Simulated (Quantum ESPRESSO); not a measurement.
## ZnSe (Stilleite): band edges against volume

How do the gap and the masses of ZnSe (Stilleite) follow its volume? The cell was relaxed beforehand at this level; its volume lies 3.3 % over that of the starting entry.

Program: Quantum ESPRESSO 7.5. Level of theory: DFT PBE, scalar-relativistic, plane waves, PseudoDojo norm-conserving pseudopotentials, table sr-pbe-0.4.1-standard. Results are calculated unless marked as measured.

**1. The structure**

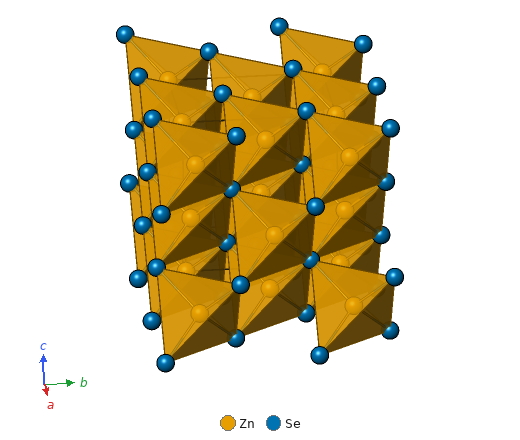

Start, viewed slightly off an axis; zinc orange, selenium blue. 2×1×1 cells are drawn. This picture shows the conventional cell, with its axes. Some periodic images of atoms are drawn too.

Structure file:

```cif
data_structure
_symmetry_space_group_name_H-M 'P 1'
_symmetry_Int_Tables_number 1
_cell_length_a 4.0513
_cell_length_b 4.0513
_cell_length_c 4.0513
_cell_angle_alpha 60.000
_cell_angle_beta 60.000
_cell_angle_gamma 60.000
_cell_volume 47.02
loop_
_atom_site_label
_atom_site_type_symbol
_atom_site_fract_x
_atom_site_fract_y
_atom_site_fract_z
_atom_site_occupancy
Zn1 Zn 0.00000 0.00000 0.00000 1
Se2 Se 0.75000 0.75000 0.75000 1
```

**2. Ground state**

The ground state of the cell from which the strained cells are made.

Input file scf.in:

```
&control
   calculation = 'scf'
   prefix = 'x'
   outdir = './tmp'
   pseudo_dir = './pseudo'
   tprnfor = .true.
   tstress = .true.
/
&system
   ibrav = 0
   nat = 2
   ntyp = 2
   ecutwfc = 86.0
   occupations = 'fixed'
   nbnd = 20
/
&electrons
   conv_thr = 1.0d-12
   mixing_beta = 0.7
   electron_maxstep = 100
/
ATOMIC_SPECIES
 Zn     65.3800  Zn.upf
 Se     78.9710  Se.upf
CELL_PARAMETERS angstrom
     0.000000000    2.864682497    2.864682497
     2.864682497    0.000000000    2.864682497
     2.864682497    2.864682497    0.000000000
ATOMIC_POSITIONS crystal
 Zn     0.000000000   0.000000000   0.000000000
 Se     0.750000000   0.750000000   0.750000000
K_POINTS automatic
 6 6 6 0 0 0
```

Started as:

```
OMP_NUM_THREADS=1 mpirun -n 4 pw.x -nk 4 -in scf.in > scf.out
```

Log:

```text
Program PWSCF v.7.5

     This program is part of the open-source Quantum ESPRESSO suite
     for quantum simulation of materials; please cite
         "P. Giannozzi et al., J. Phys.:Condens. Matter 21 395502 (2009);
         "P. Giannozzi et al., J. Phys.:Condens. Matter 29 465901 (2017);
         "P. Giannozzi et al., J. Chem. Phys. 152 154105 (2020);
     in publications or presentations arising from this work. More details at

     Message from routine setup:
[...]
Total force =     0.000000     Total SCF correction =     0.000000

     Computing stress (Cartesian axis) and pressure

          total   stress  (Ry/bohr**3)                   (kbar)     P=        0.10
   0.00000066  -0.00000000  -0.00000000            0.10       -0.00       -0.00
  -0.00000000   0.00000066  -0.00000000           -0.00        0.10       -0.00
  -0.00000000  -0.00000000   0.00000066           -0.00       -0.00        0.10

     Writing all to output data dir ./tmp/x.save/ :
     XML data file, charge density, pseudopotentials, collected wavefunctions

   JOB DONE.
[key lines of the parts left out:]
!    total energy              =    -660.66033097 Ry
convergence has been achieved in  10 iterations
```

Elapsed: 7.8 s, on 4 MPI ranks of Arm Neoverse V1, shared host; peak memory 0.08 GiB; 31 s of CPU time.

This step gave:

- free energy: -8988.7417 eV
- energy per atom: -4494.3709 eV
- volume per atom: 23.51 Å³
- pressure: 0.01 GPa
- gap on the ground-state mesh: 1.159 eV

At this level the gap is 1.16 eV on the k-mesh of the self-consistent run, which can miss the band edges.

**3. Cell, V/V0 = 1**

The unstrained member of the series.

Edit scf.in of step 2 so:

```diff
@@ -13,7 +13,8 @@
    ecutwfc = 86.0
-   occupations = 'fixed'
-   nbnd = 20
+   occupations = 'smearing'
+   smearing = 'gaussian'
+   degauss = 0.001
 /
 &electrons
-   conv_thr = 1.0d-12
+   conv_thr = 1.0d-10
    mixing_beta = 0.7
```

Log:

```text
[banner, memory and clock lines left out]
Program PWSCF v.7.5

     Message from routine setup:
     using ibrav=0 with symmetry is DISCOURAGED, use correct ibrav instead

     G-vector sticks info

     bravais-lattice index     =            0
     lattice parameter (alat)  =       7.6558  a.u.
     unit-cell volume          =     317.2898 (a.u.)^3
     number of atoms/cell      =            2
     number of atomic types    =            2
[...]
atom    2 type  2   force =     0.00000000   -0.00000000    0.00000000

     Total force =     0.000000     Total SCF correction =     0.000000

     Computing stress (Cartesian axis) and pressure

          total   stress  (Ry/bohr**3)                   (kbar)     P=        0.10
[...]
-0.00000000   0.00000069  -0.00000000           -0.00        0.10       -0.00
   0.00000000  -0.00000000   0.00000069            0.00       -0.00        0.10

     XML data file, charge density, pseudopotentials, collected wavefunctions
[key lines of the parts left out:]
!    total energy              =    -660.66033097 Ry
the Fermi energy is     8.4032 ev
convergence has been achieved in  10 iterations
```

Elapsed: 8.4 s, on 4 MPI ranks; peak memory 0.08 GiB; 33 s of CPU time.

The pressure is 0.01 GPa.

The run ends at a pressure of 0.01 GPa.

**4. Band edges, V/V0 = 1**

Central differences along 13 directions give the curvature at each extremum. Two step lengths are used, which the caption names.

Input file bands.in:

```
&control
  verbosity = 'high'
   calculation = 'bands'
   prefix = 'x'
   outdir = './tmp'
   pseudo_dir = './pseudo'
/
&system
  nbnd = 26
   ibrav = 0
   nat = 2
   ntyp = 2
   ecutwfc = 86.0
   occupations = 'smearing'
   smearing = 'gaussian'
   degauss = 0.001
/
&electrons
  diago_full_acc = .true.
  diago_thr_init = 1.0d-9
   conv_thr = 1.0d-10
   mixing_beta = 0.7
   electron_maxstep = 100
/
ATOMIC_SPECIES
 Zn     65.3800  Zn.upf
 Se     78.9710  Se.upf
CELL_PARAMETERS angstrom
     0.000000000    2.864682497    2.864682497
     2.864682497    0.000000000    2.864682497
     2.864682497    2.864682497    0.000000000
ATOMIC_POSITIONS crystal
 Zn     0.000000000   0.000000000   0.000000000
 Se     0.750000000   0.750000000   0.750000000
K_POINTS crystal
 106
   0.000000000  0.000000000  0.000000000 1
   0.000000000  0.003647427  0.003647427 1
   0.003647427  0.000000000  0.003647427 1
   0.003647427  0.003647427  0.000000000 1
   0.002579120  0.002579120  0.005158241 1
  -0.002579120  0.002579120  0.000000000 1
   0.002579120  0.005158241  0.002579120 1
  -0.002579120  0.000000000  0.002579120 1
      [... 98 more points cut here ...]
```

Started as:

```
OMP_NUM_THREADS=1 mpirun -n 4 pw.x -nk 4 -in bands.in > bands.out
```

Log:

```text
[banner, memory and clock lines left out]
Program PWSCF v.7.5

     Atomic positions and unit cell read from directory:
     ./tmp/x.save/

     Message from routine setup:
     using ibrav=0 with symmetry is DISCOURAGED, use correct ibrav instead

     G-vector sticks info

     bravais-lattice index     =            0
     lattice parameter (alat)  =       7.6558  a.u.
     unit-cell volume          =     317.2898 (a.u.)^3
     number of atoms/cell      =            2
     number of atomic types    =            2
     number of electrons       =        36.00
[...]
k = 0.0052-0.0000 0.0000 (  4279 PWs)   bands (ev):

[...]
19.3177  20.8956

          k =-0.0000 0.0052 0.0000 (  4279 PWs)   bands (ev):

[...]
19.3177  20.8956

          k = 0.0000-0.0000 0.0052 (  4279 PWs)   bands (ev):

[...]
19.3177  20.8956

     [... levels at further points cut ...]
          k = 0.0112-0.0112-0.0112 (  4279 PWs)   bands (ev):

[...]
-38.9418  -5.1569   1.4645   1.4647   1.4647   1.8031   1.8031   7.8557
     7.8943   7.8943   9.0932  13.7152  13.7237  13.7237  17.7320  19.2921
    19.2921  20.8764

     XML data file, pseudopotentials, collected wavefunctions
```

Elapsed: 27 s, on 4 MPI ranks; peak memory 0.08 GiB.

Principal masses from central differences at 0.008 and 0.03 1/Å; none where several bands meet, where no mass tensor could be fitted or where the gap at the point is too small for a parabola; 0.04 and 0.08 1/Å away from Γ, extrapolated to zero step, since the plane-wave count jumps with k. Band extrema:

| band | point | k1 | k2 | k3 | valleys in the zone | degeneracy | E - E_VBM (eV) | direct gap there (eV) | m1 (m_e) | m2 (m_e) | m3 (m_e) | DOS mass of one valley (m_e) | conductivity mass (m_e) | non-parabolicity (1/eV) |
| --- | --- | --- | --- | --- | --- | --- | --- | --- | --- | --- | --- | --- | --- | --- |
| conduction | Γ | 0 | 0 | 0 | 1 | 1 | 1.159 | 1.159 | 0.0897 | 0.0897 | 0.0897 | 0.0897 | 0.0897 | 0.88 |
| valence | Γ | 0 | 0 | 0 | 1 | 3 | 0 | 1.159 | - | - | - | - | - | - |

The gap is 1.159 eV. Spin–orbit coupling, left out, would remix the top valence bands.

**5. Cell, V/V0 = 0.98**

The volume is imposed; shape and ions relax where symmetry leaves them free.

The cell differs from the one that the last finished run ended in (a 4.051 → 4.024 Å, b 4.051 → 4.024 Å, c 4.051 → 4.024 Å).

Edit scf.in of step 3 so:

```diff
@@ -26,5 +26,5 @@
 CELL_PARAMETERS angstrom
-     0.000000000    2.864682497    2.864682497
-     2.864682497    0.000000000    2.864682497
-     2.864682497    2.864682497    0.000000000
+     0.000000000    2.845455861    2.845455861
+     2.845455861    0.000000000    2.845455861
+     2.845455861    2.845455861    0.000000000
 ATOMIC_POSITIONS crystal
```

Started as:

```
OMP_NUM_THREADS=1 mpirun -n 4 pw.x -nk 4 -in scf.in > scf.out
```

Log:

```text
[banner, memory and clock lines left out]
Program PWSCF v.7.5

     Message from routine setup:
     using ibrav=0 with symmetry is DISCOURAGED, use correct ibrav instead

     G-vector sticks info

     bravais-lattice index     =            0
     lattice parameter (alat)  =       7.6044  a.u.
     unit-cell volume          =     310.9440 (a.u.)^3
     number of atoms/cell      =            2
     number of atomic types    =            2
[...]
atom    2 type  2   force =     0.00000000    0.00000000    0.00000000

     Total force =     0.000000     Total SCF correction =     0.000000

     Computing stress (Cartesian axis) and pressure

          total   stress  (Ry/bohr**3)                   (kbar)     P=       12.38
[...]
0.00000000   0.00008418   0.00000000            0.00       12.38        0.00
  -0.00000000   0.00000000   0.00008418           -0.00        0.00       12.38

     XML data file, charge density, pseudopotentials, collected wavefunctions
[key lines of the parts left out:]
!    total energy              =    -660.66006453 Ry
the Fermi energy is     8.8292 ev
convergence has been achieved in   9 iterations
```

Elapsed: 7.7 s, on 4 MPI ranks; peak memory 0.17 GiB.

The pressure is 1.24 GPa.

The run ends at a pressure of 1.24 GPa.

**6. Band edges, V/V0 = 0.98**

Input file bands.in:

```
&control
  verbosity = 'high'
   calculation = 'bands'
   prefix = 'x'
   outdir = './tmp'
   pseudo_dir = './pseudo'
/
&system
  nbnd = 26
   ibrav = 0
   nat = 2
   ntyp = 2
   ecutwfc = 86.0
   occupations = 'smearing'
   smearing = 'gaussian'
   degauss = 0.001
/
&electrons
  diago_full_acc = .true.
  diago_thr_init = 1.0d-9
   conv_thr = 1.0d-10
   mixing_beta = 0.7
   electron_maxstep = 100
/
ATOMIC_SPECIES
 Zn     65.3800  Zn.upf
 Se     78.9710  Se.upf
CELL_PARAMETERS angstrom
     0.000000000    2.845455861    2.845455861
     2.845455861    0.000000000    2.845455861
     2.845455861    2.845455861    0.000000000
ATOMIC_POSITIONS crystal
 Zn     0.000000000   0.000000000   0.000000000
 Se     0.750000000   0.750000000   0.750000000
K_POINTS crystal
 106
   0.000000000  0.000000000  0.000000000 1
   0.000000000  0.003622947  0.003622947 1
   0.003622947  0.000000000  0.003622947 1
   0.003622947  0.003622947  0.000000000 1
   0.002561810  0.002561810  0.005123621 1
  -0.002561810  0.002561810  0.000000000 1
   0.002561810  0.005123621  0.002561810 1
  -0.002561810  0.000000000  0.002561810 1
      [... 98 more points cut here ...]
```

Started as:

```
OMP_NUM_THREADS=1 mpirun -n 4 pw.x -nk 4 -in bands.in > bands.out
```

Log:

```text
[banner, memory and clock lines left out]
Program PWSCF v.7.5

     Atomic positions and unit cell read from directory:
     ./tmp/x.save/

     Message from routine setup:
     using ibrav=0 with symmetry is DISCOURAGED, use correct ibrav instead

     G-vector sticks info

     bravais-lattice index     =            0
     lattice parameter (alat)  =       7.6044  a.u.
     unit-cell volume          =     310.9440 (a.u.)^3
     number of atoms/cell      =            2
     number of atomic types    =            2
     number of electrons       =        36.00
[...]
k = 0.0051 0.0000-0.0000 (  4279 PWs)   bands (ev):

[...]
19.6629  21.2450

          k = 0.0000 0.0051-0.0000 (  4279 PWs)   bands (ev):

[...]
19.6629  21.2450

          k =-0.0000 0.0000 0.0051 (  4279 PWs)   bands (ev):

[...]
19.6629  21.2450

     [... levels at further points cut ...]
          k = 0.0111-0.0111-0.0111 (  4279 PWs)   bands (ev):

[...]
-38.6829  -4.9801   1.7005   1.7007   1.7007   2.0573   2.0573   8.1589
     8.1961   8.1961   9.4732  14.0127  14.0211  14.0211  18.1125  19.6369
    19.6369  21.2259

     XML data file, pseudopotentials, collected wavefunctions
```

The job ended after 27 s (4 MPI ranks; peak memory 0.17 GiB; 1.8 min of CPU time).

Principal masses from central differences at 0.008 and 0.03 1/Å; none where several bands meet, where no mass tensor could be fitted or where the gap at the point is too small for a parabola; 0.04 and 0.08 1/Å away from Γ, extrapolated to zero step, since the plane-wave count jumps with k. Band extrema:

| band | point | k1 | k2 | k3 | valleys in the zone | degeneracy | E - E_VBM (eV) | direct gap there (eV) | m1 (m_e) | m2 (m_e) | m3 (m_e) | DOS mass of one valley (m_e) | conductivity mass (m_e) | non-parabolicity (1/eV) |
| --- | --- | --- | --- | --- | --- | --- | --- | --- | --- | --- | --- | --- | --- | --- |
| conduction | Γ | 0 | 0 | 0 | 1 | 1 | 1.239 | 1.239 | 0.0937 | 0.0937 | 0.0937 | 0.0937 | 0.0937 | 0.83 |
| valence | Γ | 0 | 0 | 0 | 1 | 3 | 0 | 1.239 | - | - | - | - | - | - |

The gap is 1.239 eV, +80 meV against the first member of the series.

**7. Cell, V/V0 = 1.02**

The cell differs from the one that the last finished run ended in (a 4.024 → 4.078 Å, b 4.024 → 4.078 Å, c 4.024 → 4.078 Å).

Edit scf.in of step 5 so:

```diff
@@ -26,5 +26,5 @@
 CELL_PARAMETERS angstrom
-     0.000000000    2.845455861    2.845455861
-     2.845455861    0.000000000    2.845455861
-     2.845455861    2.845455861    0.000000000
+     0.000000000    2.883654457    2.883654457
+     2.883654457    0.000000000    2.883654457
+     2.883654457    2.883654457    0.000000000
 ATOMIC_POSITIONS crystal
```

Started as:

```
OMP_NUM_THREADS=1 mpirun -n 4 pw.x -nk 4 -in scf.in > scf.out
```

Log:

```text
[banner, memory and clock lines left out]
Program PWSCF v.7.5

     Message from routine setup:
     using ibrav=0 with symmetry is DISCOURAGED, use correct ibrav instead

     G-vector sticks info

     bravais-lattice index     =            0
     lattice parameter (alat)  =       7.7065  a.u.
     unit-cell volume          =     323.6356 (a.u.)^3
     number of atoms/cell      =            2
     number of atomic types    =            2
[...]
atom    2 type  2   force =    -0.00000000    0.00000000    0.00000000

     Total force =     0.000000     Total SCF correction =     0.000000

     Computing stress (Cartesian axis) and pressure

          total   stress  (Ry/bohr**3)                   (kbar)     P=      -10.79
[...]
0.00000000  -0.00007337   0.00000000            0.00      -10.79        0.00
   0.00000000   0.00000000  -0.00007337            0.00        0.00      -10.79

     XML data file, charge density, pseudopotentials, collected wavefunctions
[key lines of the parts left out:]
!    total energy              =    -660.66009795 Ry
the Fermi energy is     7.9929 ev
convergence has been achieved in   9 iterations
```

The job ended after 7.8 s (4 MPI ranks; peak memory 0.17 GiB).

The pressure is -1.08 GPa.

The run ends at a pressure of -1.08 GPa.

**8. Band edges, V/V0 = 1.02**

Input file bands.in:

```
&control
  verbosity = 'high'
   calculation = 'bands'
   prefix = 'x'
   outdir = './tmp'
   pseudo_dir = './pseudo'
/
&system
  nbnd = 26
   ibrav = 0
   nat = 2
   ntyp = 2
   ecutwfc = 86.0
   occupations = 'smearing'
   smearing = 'gaussian'
   degauss = 0.001
/
&electrons
  diago_full_acc = .true.
  diago_thr_init = 1.0d-9
   conv_thr = 1.0d-10
   mixing_beta = 0.7
   electron_maxstep = 100
/
ATOMIC_SPECIES
 Zn     65.3800  Zn.upf
 Se     78.9710  Se.upf
CELL_PARAMETERS angstrom
     0.000000000    2.883654457    2.883654457
     2.883654457    0.000000000    2.883654457
     2.883654457    2.883654457    0.000000000
ATOMIC_POSITIONS crystal
 Zn     0.000000000   0.000000000   0.000000000
 Se     0.750000000   0.750000000   0.750000000
K_POINTS crystal
 106
   0.000000000  0.000000000  0.000000000 1
   0.000000000  0.003671583  0.003671583 1
   0.003671583  0.000000000  0.003671583 1
   0.003671583  0.003671583  0.000000000 1
   0.002596201  0.002596201  0.005192402 1
  -0.002596201  0.002596201  0.000000000 1
   0.002596201  0.005192402  0.002596201 1
  -0.002596201  0.000000000  0.002596201 1
      [... 98 more points cut here ...]
```

Started as:

```
OMP_NUM_THREADS=1 mpirun -n 4 pw.x -nk 4 -in bands.in > bands.out
```

Log:

```text
[banner, memory and clock lines left out]
Program PWSCF v.7.5

     Atomic positions and unit cell read from directory:
     ./tmp/x.save/

     Message from routine setup:
     using ibrav=0 with symmetry is DISCOURAGED, use correct ibrav instead

     G-vector sticks info

     bravais-lattice index     =            0
     lattice parameter (alat)  =       7.7065  a.u.
     unit-cell volume          =     323.6356 (a.u.)^3
     number of atoms/cell      =            2
     number of atomic types    =            2
     number of electrons       =        36.00
[...]
k = 0.0052-0.0000 0.0000 (  4285 PWs)   bands (ev):

[...]
18.9856  20.5587

          k =-0.0000 0.0052 0.0000 (  4285 PWs)   bands (ev):

[...]
18.9856  20.5587

          k = 0.0000-0.0000 0.0052 (  4285 PWs)   bands (ev):

[...]
18.9856  20.5587

     [... levels at further points cut ...]
          k = 0.0112-0.0112-0.0112 (  4315 PWs)   bands (ev):

[...]
-39.1910  -5.3277   1.2359   1.2360   1.2360   1.5573   1.5573   7.5650
     7.6051   7.6051   8.7288  13.4288  13.4375  13.4375  17.3659  18.9603
    18.9603  20.5395

     XML data file, pseudopotentials, collected wavefunctions
```

It took 28 s on 4 MPI ranks; peak memory 0.17 GiB; 1.9 min of CPU time.

Principal masses from central differences at 0.008 and 0.03 1/Å; none where several bands meet, where no mass tensor could be fitted or where the gap at the point is too small for a parabola; 0.04 and 0.08 1/Å away from Γ, extrapolated to zero step, since the plane-wave count jumps with k. Band extrema:

| band | point | k1 | k2 | k3 | valleys in the zone | degeneracy | E - E_VBM (eV) | direct gap there (eV) | m1 (m_e) | m2 (m_e) | m3 (m_e) | DOS mass of one valley (m_e) | conductivity mass (m_e) | non-parabolicity (1/eV) |
| --- | --- | --- | --- | --- | --- | --- | --- | --- | --- | --- | --- | --- | --- | --- |
| conduction | Γ | 0 | 0 | 0 | 1 | 1 | 1.083 | 1.083 | 0.0858 | 0.0858 | 0.0858 | 0.0858 | 0.0858 | 0.93 |
| valence | Γ | 0 | 0 | 0 | 1 | 3 | 0 | 1.083 | - | - | - | - | - | - |

The gap is 1.083 eV, -77 meV against the first member of the series.

**9. Cell, V/V0 = 0.96**

The cell differs from the one that the last finished run ended in (a 4.078 → 3.997 Å, b 4.078 → 3.997 Å, c 4.078 → 3.997 Å).

Edit scf.in of step 7 so:

```diff
@@ -26,5 +26,5 @@
 CELL_PARAMETERS angstrom
-     0.000000000    2.883654457    2.883654457
-     2.883654457    0.000000000    2.883654457
-     2.883654457    2.883654457    0.000000000
+     0.000000000    2.825965825    2.825965825
+     2.825965825    0.000000000    2.825965825
+     2.825965825    2.825965825    0.000000000
 ATOMIC_POSITIONS crystal
```

Started as:

```
OMP_NUM_THREADS=1 mpirun -n 4 pw.x -nk 4 -in scf.in > scf.out
```

Log:

```text
[banner, memory and clock lines left out]
Program PWSCF v.7.5

     Message from routine setup:
     using ibrav=0 with symmetry is DISCOURAGED, use correct ibrav instead

     G-vector sticks info

     bravais-lattice index     =            0
     lattice parameter (alat)  =       7.5523  a.u.
     unit-cell volume          =     304.5982 (a.u.)^3
     number of atoms/cell      =            2
     number of atomic types    =            2
[...]
atom    2 type  2   force =     0.00000000   -0.00000000    0.00000000

     Total force =     0.000000     Total SCF correction =     0.000000

     Computing stress (Cartesian axis) and pressure

          total   stress  (Ry/bohr**3)                   (kbar)     P=       26.16
[...]
-0.00000000   0.00017783   0.00000000           -0.00       26.16        0.00
  -0.00000000  -0.00000000   0.00017783           -0.00       -0.00       26.16

     XML data file, charge density, pseudopotentials, collected wavefunctions
[key lines of the parts left out:]
!    total energy              =    -660.65923651 Ry
the Fermi energy is     9.2720 ev
convergence has been achieved in  10 iterations
```

Wall time 8.4 s (4 MPI ranks); peak memory 0.17 GiB.

The pressure is 2.62 GPa.

The run ends at a pressure of 2.62 GPa.

(Continued in part 2 of 3.)

[Launcher and loader lines and one remark on files are left out of these logs.]

[Logs are printed without paths, hosts, clocks, repeated set-up lines and the standing remarks that a program may print on its own settings, such as how far it seeks lower states.]

[Hosts, paths, dates, database ids (printed as entryN), source tags and the programs' standing remarks are cut or masked in the printed files.]
